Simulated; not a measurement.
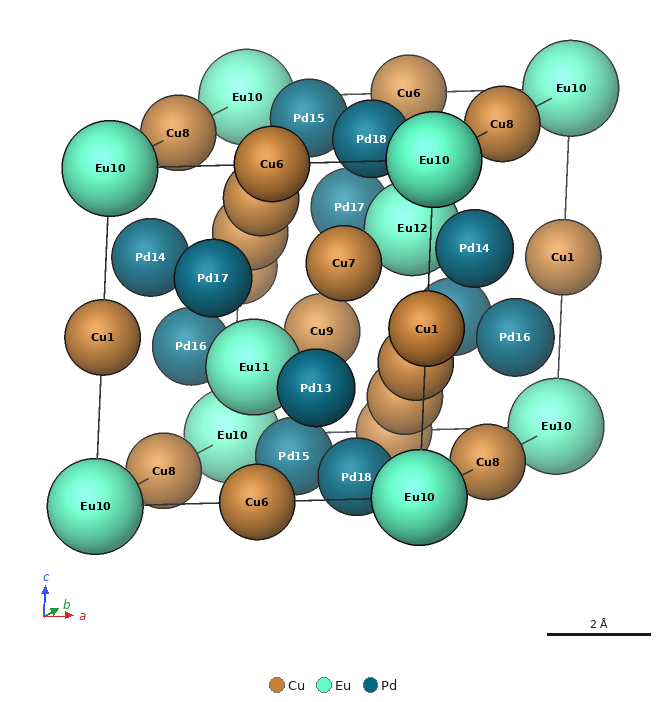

**Figure 1.** The structure (spheres-only view of the cell of the calculation, seen slightly off an axis; atoms are numbered from 1 in the order of the input). An atom can appear more than once, as a periodic image.

Single-point calculation of EuCu$_{3}$Pd$_{2}$ (part 1 of 2)

EuCu$_{3}$Pd$_{2}$ (P6/mmm, 18 atoms in the cell), computed with DFT PBEsol, scalar-relativistic, plane waves, PAW, spin-polarised.

The structure derives from a Materials Project entry. It belongs to a series of runs on one base structure; here: the perfect crystal in a cell of 18 atoms. Figures and captions count atoms from 1; the log counts them from 0 in places.

**Output**
```
Eu: projections on atomic orbitals take those of the free atom [Kr 4d10] 4f7 5s2 5p6 5d0 6s2, of charge +0.00 (hamiltonian.pseudopotentials.projection_atoms); the dataset's partial waves leave at most 1.0e-3 of an orbital's norm unspanned inside its sphere
Engine: dft, x86_64-unknown-linux-gnu
Pseudopotentials: kind: paw
Pseudopotential: Cu, paw, valence charge 19, recommended cutoff 420 eV (normal), Cu.paw
Pseudopotential: Eu, paw, valence charge 17, recommended cutoff 420 eV (normal), Eu.paw
Pseudopotential: Pd, paw, valence charge 18, recommended cutoff 420 eV (normal), Pd.paw
Functional definition: PBEsol
  exchange = pbesol_x
  correlation = pbesol_c
Crystal: 18 atoms, lattice volume = 286.336 Å³
Basis set: ecut = 420 eV, 5613 PW (Γ), exchange–correlation on 90×90×90 points (8 copies of the dense FFT grid, shifted against one another)
Bands: 212, of which v1, the nominal top of the filled ones, is band 165 counted from 1 (164 counted from 0)
Symmetry: 36 space group operations
Space group: P6/mmm (ITA 191), of the structure as read, at distance tolerance 6.6e-5 Å
Magnetic group: BNS 191.233 (UNI 1463), of the structure as read, at distance tolerance 6.6e-5 Å
k-points: 6 of 27
Non-local potential: Cu, projectors of the file, l = 0: 3, l = 1: 2, l = 2: 3, l = 3: 1
Non-local potential: Eu, projectors of the file, l = 0: 3, l = 1: 2, l = 2: 2, l = 3: 3
Non-local potential: Pd, projectors of the file, l = 0: 2, l = 1: 2, l = 2: 2, l = 3: 1
PAW form: soft (Blöchl's): semilocal exchange-correlation on the pseudo side does not see the compensation charge
PAW frozen core: Cu, regenerated for the run's functional, and the local potential with it (the file was generated under x = pbe(κ = 0.804, μ = 0.2195149727645171), c = pbe(β = 0.06672455060314922))
PAW frozen core: Eu, regenerated for the run's functional, and the local potential with it (the file was generated under x = pbe(κ = 0.804, μ = 0.2195149727645171), c = pbe(β = 0.06672455060314922))
PAW frozen core: Pd, regenerated for the run's functional, and the local potential with it (the file was generated under x = pbe(κ = 0.804, μ = 0.2195149727645171), c = pbe(β = 0.06672455060314922))
PAW one-centre angular grid: Cu, 590 points (default); XC on 64 Gauss nodes
PAW one-centre angular grid: Eu, 590 points (default); XC on 64 Gauss nodes
PAW one-centre angular grid: Pd, 590 points (default); XC on 64 Gauss nodes
Initial density: superposition of atomic densities (chi_scale 0.1, normalization cell)
Starting moments: Σ|m| = 21.69 μB on 3 of 18 sites
Initial wavefunctions: pseudopotential atomic-orbital guess
Functional: x = pbesol(κ = 0.804, μ = 0.12345679012345678), c = pbesol(β = 0.046)
SCF iter   1: F=—  HF=-126770.699309 eV  |F-HF|=—  |Δ(HF+E_count)|=         —  Δρ=3.91e-1 (↑2.99e-1 ↓3.91e-1)  dr2=1.57e3  dr2_m=1.93e1  M=8.967 μB ∫|m|=9.440 μB  β_m=0.30  ethr=3.10e-3  ⟨swp⟩=4.1  Hψ=9594  notcnv=0  defer=92
preconditioner: auto → Kerker (q_TF=auto, 2.794 Å⁻¹)  [metal: Δε(μ)=0.016 eV  Ē_g=7.515 eV  σ=0.050 eV  W_gap=0.17  n_scr=92 (ndim 8)  ℏωp=31.3 eV  f_vac=0.000  D(μ)=78.61/eV (n_scr^D=1706)]
spin=Collinear: Kerker preconditioning applied to the charge; magnetization (m = ρ↑ − ρ↓) channel mixes plain (no charge-response kernel on spin).
SCF iter   2: F=—  HF=-126998.350474 eV  |F-HF|=—  |Δ(HF+E_count)|=    2.28e2  Δρ=5.05e-1 (↑5.05e-1 ↓2.55e-1)  dr2=1.64e3  dr2_m=5.07e1  M=1.542 μB ∫|m|=1.719 μB  β_m=0.30  ethr=3.10e-3  ⟨swp⟩=5.3  Hψ=7452  notcnv=0  defer=397
preconditioner: auto → Resta (q_TF=auto, 2.794 Å⁻¹)  ε∞=6.4  [insulator: Δε(μ)=0.093 eV  Ē_g=13.464 eV  σ=0.050 eV  W_gap=0.72  n_scr=92 (ndim 8)  ℏωp=31.3 eV  f_vac=0.000  D(μ)=6.80/eV (n_scr^D=44)  ε∞_Penn≈6.4]
spin=Collinear: Resta preconditioning applied to the charge; magnetization (m = ρ↑ − ρ↓) channel mixes plain (no charge-response kernel on spin).
SCF iter   3: F=—  HF=-126766.738263 eV  |F-HF|=—  |Δ(HF+E_count)|=    2.32e2  Δρ=3.91e-1 (↑3.91e-1 ↓2.31e-1)  dr2=1.12e3  dr2_m=2.06e1  M=1.746 μB ∫|m|=2.243 μB  β_m=0.30  ethr=3.10e-3  ⟨swp⟩=4.7  Hψ=5266  notcnv=0  defer=405
SCF iter   4: F=—  HF=-130402.107577 eV  |F-HF|=—  |Δ(HF+E_count)|=    3.64e3  Δρ=1.02e0 (↑9.57e-1 ↓1.02e0)  dr2=1.35e4  dr2_m=5.77e0  M=0.537 μB ∫|m|=0.838 μB  β_m=0.30  ethr=3.10e-3  ⟨swp⟩=9.3  Hψ=15465  notcnv=0  defer=388
SCF iter   5: F=—  HF=-127352.944979 eV  |F-HF|=—  |Δ(HF+E_count)|=    3.05e3  Δρ=5.92e-1 (↑5.66e-1 ↓5.92e-1)  dr2=3.86e3  dr2_m=1.35e0  M=0.520 μB ∫|m|=1.144 μB  β_m=0.30  ethr=3.10e-3  ⟨swp⟩=9.7  Hψ=10978  notcnv=0  defer=368
SCF iter   6: F=—  HF=-126990.548131 eV  |F-HF|=—  |Δ(HF+E_count)|=    3.62e2  Δρ=4.94e-1 (↑4.80e-1 ↓4.94e-1)  dr2=2.71e3  dr2_m=5.67e-1  M=0.172 μB ∫|m|=0.522 μB  β_m=0.30  ethr=3.10e-3  ⟨swp⟩=5.9  Hψ=7617  notcnv=0  defer=413
SCF iter   7: F=—  HF=-126722.249457 eV  |F-HF|=—  |Δ(HF+E_count)|=    2.68e2  Δρ=2.74e-1 (↑2.08e-1 ↓2.74e-1)  dr2=2.77e1  dr2_m=1.49e2  M=16.394 μB ∫|m|=16.401 μB  β_m=1.00  ethr=3.10e-3  ⟨swp⟩=9.2  Hψ=8294  notcnv=0  defer=362
SCF iter   8: F=—  HF=-126703.219465 eV  |F-HF|=—  |Δ(HF+E_count)|=    1.90e1  Δρ=1.37e-1 (↑1.37e-1 ↓3.64e-2)  dr2=2.84e1  dr2_m=1.92e1  M=20.990 μB ∫|m|=20.996 μB  β_m=1.00  ethr=3.10e-3  ⟨swp⟩=5.2  Hψ=5632  notcnv=0  defer=365
SCF iter   9: F=—  HF=-126712.651847 eV  |F-HF|=—  |Δ(HF+E_count)|=    9.43e0  Δρ=7.50e-2 (↑7.50e-2 ↓1.71e-2)  dr2=1.01e1  dr2_m=5.38e0  M=21.569 μB ∫|m|=21.616 μB  β_m=0.30  ethr=3.10e-3  ⟨swp⟩=4.6  Hψ=3729  notcnv=0  defer=368
Mixer restart at iter 9: flushing history
spin-set hold released at iteration 9 (site moments contracting): the magnetisation degrees of freedom join the quasi-Newton model from the next iteration; the mixer history was flushed
SCF iter  10: F=—  HF=-126723.459106 eV  |F-HF|=—  |Δ(HF+E_count)|=    1.08e1  Δρ=4.60e-2 (↑4.60e-2 ↓1.57e-2)  dr2=1.01e1  dr2_m=9.19e-1  M=18.734 μB ∫|m|=19.074 μB  β_m=0.36  ethr=3.06e-3  ⟨swp⟩=8.1  Hψ=7711  notcnv=0  defer=382
SCF iter  11: F=—  HF=-126736.435328 eV  |F-HF|=—  |Δ(HF+E_count)|=    1.30e1  Δρ=7.84e-2 (↑7.84e-2 ↓1.48e-2)  dr2=1.95e1  dr2_m=3.82e0  M=21.621 μB ∫|m|=21.636 μB  β_m=0.49  ethr=3.05e-3  ⟨swp⟩=8.2  Hψ=7656  notcnv=0  defer=374
SCF iter  12: F=—  HF=-126740.062876 eV  |F-HF|=—  |Δ(HF+E_count)|=    3.63e0  Δρ=5.55e-2 (↑5.55e-2 ↓1.03e-2)  dr2=9.77e0  dr2_m=1.80e0  M=21.550 μB ∫|m|=21.576 μB  β_m=0.40  ethr=3.05e-3  ⟨swp⟩=7.2  Hψ=7355  notcnv=0  defer=395
SCF iter  13: F=—  HF=-126739.322001 eV  |F-HF|=—  |Δ(HF+E_count)|=   7.41e-1  Δρ=4.52e-2 (↑4.52e-2 ↓5.67e-3)  dr2=7.01e0  dr2_m=1.17e0  M=21.403 μB ∫|m|=21.512 μB  β_m=0.43  ethr=2.96e-3  ⟨swp⟩=4.6  Hψ=3069  notcnv=0  defer=386
SCF iter  14: F=—  HF=-126738.712264 eV  |F-HF|=—  |Δ(HF+E_count)|=   6.10e-1  Δρ=3.13e-2 (↑3.13e-2 ↓3.50e-3)  dr2=3.47e0  dr2_m=5.43e-1  M=20.975 μB ∫|m|=21.300 μB  β_m=0.56  ethr=2.12e-3  ⟨swp⟩=6.0  Hψ=3682  notcnv=0  defer=380
SCF iter  15: F=—  HF=-126738.635756 eV  |F-HF|=—  |Δ(HF+E_count)|=   7.65e-2  Δρ=4.34e-2 (↑4.34e-2 ↓5.41e-3)  dr2=5.86e0  dr2_m=1.28e0  M=18.786 μB ∫|m|=19.543 μB  β_m=0.78  ethr=1.05e-3  ⟨swp⟩=6.6  Hψ=5107  notcnv=0  defer=405
SCF iter  16: F=—  HF=-126738.455683 eV  |F-HF|=—  |Δ(HF+E_count)|=   1.80e-1  Δρ=1.60e-2 (↑1.60e-2 ↓1.88e-3)  dr2=8.01e-1  dr2_m=1.65e-1  M=19.493 μB ∫|m|=20.252 μB  β_m=0.73  ethr=1.05e-3  ⟨swp⟩=4.1  Hψ=3132  notcnv=0  defer=397
SCF iter  17: F=—  HF=-126738.425522 eV  |F-HF|=—  |Δ(HF+E_count)|=   3.02e-2  Δρ=4.77e-3 (↑4.77e-3 ↓6.96e-4)  dr2=6.04e-2  dr2_m=1.55e-2  M=19.809 μB ∫|m|=20.516 μB  β_m=0.58  ethr=2.43e-4  ⟨swp⟩=3.7  Hψ=3277  notcnv=0  defer=404
SCF iter  18: F=—  HF=-126738.422522 eV  |F-HF|=—  |Δ(HF+E_count)|=   3.00e-3  Δρ=2.48e-3 (↑2.48e-3 ↓3.29e-4)  dr2=2.07e-2  dr2_m=4.36e-3  M=19.969 μB ∫|m|=20.674 μB  β_m=0.69  ethr=1.83e-5  ⟨swp⟩=4.1  Hψ=4079  notcnv=0  defer=391
SCF iter  19: F=—  HF=-126738.422303 eV  |F-HF|=—  |Δ(HF+E_count)|=   2.18e-4  Δρ=1.63e-3 (↑1.63e-3 ↓2.15e-4)  dr2=9.19e-3  dr2_m=1.75e-3  M=19.945 μB ∫|m|=20.659 μB  β_m=0.84  ethr=6.27e-6  ⟨swp⟩=3.3  Hψ=3166  notcnv=0  defer=374
SCF iter  20: F=—  HF=-126738.422121 eV  |F-HF|=—  |Δ(HF+E_count)|=   1.82e-4  Δρ=1.22e-3 (↑1.22e-3 ↓1.06e-4)  dr2=4.28e-3  dr2_m=1.01e-3  M=19.933 μB ∫|m|=20.651 μB  β_m=0.69  ethr=2.78e-6  ⟨swp⟩=2.4  Hψ=2496  notcnv=0  defer=369
SCF iter  21: F=—  HF=-126738.421950 eV  |F-HF|=—  |Δ(HF+E_count)|=   1.71e-4  Δρ=5.76e-4 (↑5.76e-4 ↓8.90e-5)  dr2=1.22e-3  dr2_m=2.13e-4  M=19.884 μB ∫|m|=20.612 μB  β_m=0.85  ethr=1.30e-6  ⟨swp⟩=2.8  Hψ=3275  notcnv=0  defer=370
SCF iter  22: F=—  HF=-126738.421927 eV  |F-HF|=—  |Δ(HF+E_count)|=   2.25e-5  Δρ=3.54e-4 (↑3.54e-4 ↓5.24e-5)  dr2=4.59e-4  dr2_m=7.95e-5  M=19.891 μB ∫|m|=20.618 μB  β_m=0.56  ethr=3.68e-7  ⟨swp⟩=2.4  Hψ=2927  notcnv=0  defer=369
SCF iter  23: F=—  HF=-126738.421893 eV  |F-HF|=—  |Δ(HF+E_count)|=   3.39e-5  Δρ=4.06e-5 (↑4.06e-5 ↓2.37e-5)  dr2=7.25e-6  dr2_m=7.74e-7  M=19.902 μB ∫|m|=20.627 μB  β_m=0.45  ethr=1.39e-7  ⟨swp⟩=2.6  Hψ=2948  notcnv=0  defer=369
SCF iter  24: F=—  HF=-126738.421601 eV  |F-HF|=—  |Δ(HF+E_count)|=   2.93e-4  Δρ=7.01e-5 (↑7.01e-5 ↓9.88e-6)  dr2=1.68e-5  dr2_m=3.46e-6  M=19.903 μB ∫|m|=20.629 μB  β_m=0.45  ethr=2.20e-9  ⟨swp⟩=3.8  Hψ=5706  notcnv=0  defer=368
SCF iter  25: F=—  HF=-126738.421600 eV  |F-HF|=—  |Δ(HF+E_count)|=   5.15e-7  Δρ=6.77e-6 (↑6.77e-6 ↓3.17e-6)  dr2=6.50e-8  dr2_m=3.89e-8  M=19.901 μB ∫|m|=20.628 μB  β_m=0.73  ethr=3.03e-11  ⟨swp⟩=15.9  Hψ=20148  notcnv=0
SCF iter  26: F=—  HF=-126738.421600 eV  |F-HF|=—  |Δ(HF+E_count)|=   4.69e-8  Δρ=1.58e-5 (↑1.58e-5 ↓1.71e-6)  dr2=7.98e-7  dr2_m=1.62e-7  M=19.901 μB ∫|m|=20.627 μB  β_m=0.86  ethr=1.97e-11  ⟨swp⟩=3.7  Hψ=6351  notcnv=0  recentre
SCF iter  27: F=-126738.421600 eV  HF=-126738.421600 eV  |F-HF|=1.11e-9  |Δ(HF+E_count)|=   2.75e-8  Δρ=9.23e-7 (↑9.23e-7 ↓4.09e-7)  dr2=1.40e-9  dr2_m=6.19e-10  M=19.901 μB ∫|m|=20.628 μB  ethr=1.97e-11  ⟨swp⟩=2.0  Hψ=6413  notcnv=0
SCF 1 converged in 27 iterations: F = -126738.421600 eV  dr2 = 1.40e-9
  greatest PAW one-centre occupation: 1.000 electrons in one spin orbital (limit 2), on the Eu atom at site 11 (counted from 0), in its partial waves of l = 0
```

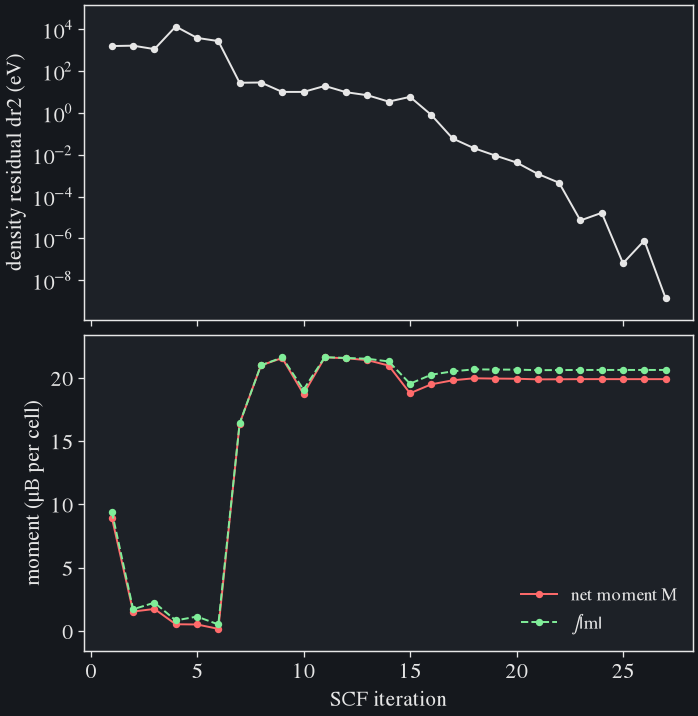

**Figure 2.** Convergence of the self-consistent field: density residual dr2 and magnetic moment against the SCF iteration. The residual falls unevenly and jumps up by a factor of two or more 3 times on the way down. The net moment goes from 9.0 to 19.9 μB per cell, with excursions between 0.2 and 21.6 on the way.

```
SCF converged after 27 iterations
Magnetization: 19.9012 μB (174.9506 up, 155.0494 down)
Absolute magnetization: 20.6284 μB (∫|ρ↑−ρ↓|, with the PAW one-centre terms)
Spin contamination: 0.3502 ħ² per cell (⟨S²⟩ above its minimum at these occupations)
Per-site moments (μB) at R_I (Å): [(-0.011183247657889134, 1.0542604005000238), (-0.01118324765789003, 1.0542604005000238), (-0.01118324765789002, 1.0542604005000238), (-0.011183247657890687, 1.0542604005000238), (-0.01118324765789072, 1.0542604005000238), (-0.01118324765789029, 1.0542604005000238), (-0.011183247657890496, 1.0542604005000238), (-0.011183247657890076, 1.0542604005000238), (-0.011183247657890175, 1.0542604005000238), (6.543583082782456, 1.2173550520493026), (6.543583082782455, 1.2173550520493026), (6.5435830827824555, 1.2173550520493026), (-0.03682707065265977, 1.0617702520674215), (-0.03682707065265987, 1.0617702520674215), (-0.03682707065265968, 1.0617702520674215), (-0.03682707065266023, 1.0617702520674215), (-0.036827070652659756, 1.0617702520674215), (-0.03682707065266009, 1.0617702520674215)]
Free energy (F): -126738.421600 eV
Harris-Foulkes:  -126738.421600 eV  (|F-HF|=1.11e-9)
Internal energy: -126738.395767 eV  (E = F + TS)
E sigma→0 (E₀):  -126738.408683 eV
Entropy (-TS):   -0.025834 eV (-1.435 meV/atom)
Fermi energy:    16.183103 eV
--- Per-component energies (eV) ---
  E_band       = -4257.851289
  E_kinetic    = 6875.941566
  E_local      = -59240.492185  (includes V_loc(G=0)·N_el)
  E_nonlocal   = 6221.921059
  E_hartree    = 25742.872245
  E_xc         = -2350.630240
  E_vxc        = -2932.620553  (∫ρ·V_xc dr)
  E_paw        = -55588.035561  (= ΣΔE_a)
  E_vpaw       = -6668.342818  (= ΣTr[D̂ρ^β])
  E_aug_tail   = 0.003172  (compensation charges beyond the density's cutoff)
  E_ewald      = -48405.407280
  E_core_change = 5.431458  (= ΣΔE_core)
  E_smearing   = -0.025834  (= −TS)
  E_closure    = -0.000000  (closes the sum)
  Σ components = -126738.421600   (vs F -126738.421600, Δ=0.00e0)
--- Forces (eV/Å), atoms counted from 1 ---
  atom   1  Cu    -0.00000000     0.00000000     0.00000000
  atom   2  Cu     0.00000000     0.00000000    -0.00000000
  atom   3  Cu     0.00000000    -0.00000000     0.00000000
  atom   4  Cu    -0.00000000     0.00000000     0.00000000
  atom   5  Cu    -0.00000000     0.00000000    -0.00000000
  atom   6  Cu     0.00000000     0.00000000     0.00000000
  atom   7  Cu     0.00000000    -0.00000000    -0.00000000
  atom   8  Cu     0.00000000    -0.00000000     0.00000000
  atom   9  Cu     0.00000000    -0.00000000     0.00000000
  atom  10  Eu     0.00000000     0.00000000     0.00000000
  atom  11  Eu     0.00000000     0.00000000     0.00000000
  atom  12  Eu     0.00000000     0.00000000     0.00000000
  atom  13  Pd    -0.00000000    -0.00000000    -0.00000000
  atom  14  Pd     0.00000000    -0.00000000    -0.00000000
  atom  15  Pd    -0.00000000    -0.00000000    -0.00000000
  atom  16  Pd     0.00000000     0.00000000     0.00000000
  atom  17  Pd     0.00000000     0.00000000     0.00000000
  atom  18  Pd     0.00000000     0.00000000     0.00000000
  max |Σ_I F_I| component: 7.71e-18 eV/Å
--- Stress (GPa, compression-positive) ---
       -0.108278       0.000000       0.000000
        0.000000      -0.108278       0.000000
        0.000000       0.000000       0.312967
  P = ⅓ Tr σ = 0.0321 GPa (0.321 kbar)
--- Band table (eV; the first three rows and the last of 12) ---
  k-point 0 ↑: bands = ["-95.7856", "-95.7821", "-95.7821", "-95.7821", "-95.7821", "-95.7786", "-95.7786", "-95.7786", "-95.7786", "-67.8739", "-67.8687", "-67.8687", "-67.8687", "-67.8687", "-67.8634", "-53.3593", "-53.3291", "-53.3291", "-53.3291", "-53.3291", "-53.3209", "-53.3209", "-53.3075", "-53.3075", "-53.3061", "-53.3022", "-53.3022", "-53.3022", "-53.3022", "-53.2981", "-53.2981", "-53.2979", "-53.2979", "-53.2932", "-53.2932", "-53.2909", "-53.2909", "-53.2909", "-53.2909", "-53.2804",
      "-53.2795", "-53.2795", "-33.6922", "-33.6868", "-33.6868", "-33.6868", "-33.6868", "-33.6795", "-33.6530", "-33.6530", "-33.6452", "-33.6452", "-33.6098", "-33.6098", "-33.6098", "-33.6098", "-33.5746", "-33.5746", "-33.5671", "-33.5671", "-24.6850", "-24.6790", "-24.6790", "-3.4583", "-3.4583", "-3.4565", "-3.4565", "-3.4565", "-3.4565", "-3.4536", "-3.4536", "-3.3670", "8.5810", "10.9900", "10.9900", "10.9900", "10.9900", "11.3406", "11.6846", "11.6846",
      "12.1263", "12.1263", "12.2773", "12.2773", "12.3155", "12.3155", "12.3155", "12.3155", "12.4320", "12.4320", "12.4320", "12.4320", "12.4396", "12.4396", "12.6715", "12.6924", "12.7135", "12.7135", "12.8146", "12.8242", "12.8242", "12.9523", "12.9523", "12.9585", "12.9585", "12.9585", "12.9585", "13.3925", "13.3925", "13.4778", "13.4778", "13.4778", "13.4778", "13.6453", "13.6453", "13.6453", "13.6453", "13.7378", "13.7378", "13.7437",
      "13.7437", "13.8218", "13.8218", "13.9590", "13.9960", "13.9960", "14.0964", "14.0964", "14.0964", "14.0964", "14.1901", "14.2316", "14.2316", "14.5976", "14.5976", "14.6581", "14.6581", "14.6693", "14.6693", "14.7051", "14.7051", "14.7051", "14.7051", "14.9102", "14.9915", "14.9915", "15.1548", "15.1548", "15.1548", "15.1548", "15.5459", "15.5459", "15.6997", "15.6997", "15.7727", "15.9117", "15.9192", "15.9228", "15.9228", "15.9827",
      "15.9827", "15.9827", "15.9827", "16.0017", "16.0017", "16.0587", "16.0587", "16.0769", "16.0769", "16.0769", "16.0769", "16.2037", "16.2037", "16.2090", "16.2090", "16.9950", "16.9950", "17.2488", "17.2488", "17.2488", "17.2488", "17.6965", "18.0768", "18.1144", "18.1144", "18.2652", "18.8705", "18.8705", "19.9325", "19.9325", "19.9325", "19.9325", "20.5139", "20.5139", "20.8891", "20.8891", "20.8891", "20.8891", "22.0287", "22.0287",
      "23.2979", "23.2979", "23.4001", "24.6774", "24.6774", "24.7956", "24.7956", "24.7956", "24.7956", "26.8450", "27.0388", "27.0388"]
```

Time and hardware: the PBEsol single point behind this (18 atoms in its input) took 18 s (wall time) on 8 threads of Intel Xeon Platinum 8488C (Sapphire Rapids), with a peak memory of 2.2 GiB. Launch command: `dft run input.yaml --threads 8 --pin off --max-ram 14336MiB --backend cpu --events-out ev --progress --plain --runs-dir out`. The host was shared with other jobs. The program was a development build.
